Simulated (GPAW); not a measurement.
# TiPt₃: electron bands

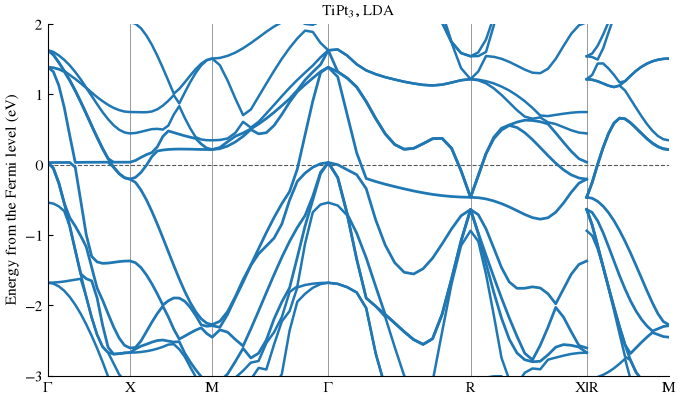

TiPt₃, cubic, space group Pm3̄m (No. 221), a = 3.897 Å. These bands were taken from an LDA calculation by GPAW (a plane-wave cutoff of 420 eV and 10 × 10 × 10 k-points). Zero is the Fermi level.

There is no gap: six bands pass through the Fermi level on the path. The lowest of them runs from −3.12 eV between M and R (about 20 % of the way from M) to 0.03 eV at Γ. Another, higher up, runs from −2.77 eV between X and R (about 47 % of the way from X) to 0.03 eV at Γ. No spin–orbit coupling is included, which for Pt changes the bands noticeably.

Run time: 61 s on 4 MPI ranks of Intel Xeon Platinum 8259CL at 2.50GHz (Skylake/Cascade Lake), shared host (GPAW, SCF and bands, LDA, TiPt3, 4 atoms, k-mesh 10×10×10, cutoff 420 eV, dense mesh 14×14×14).
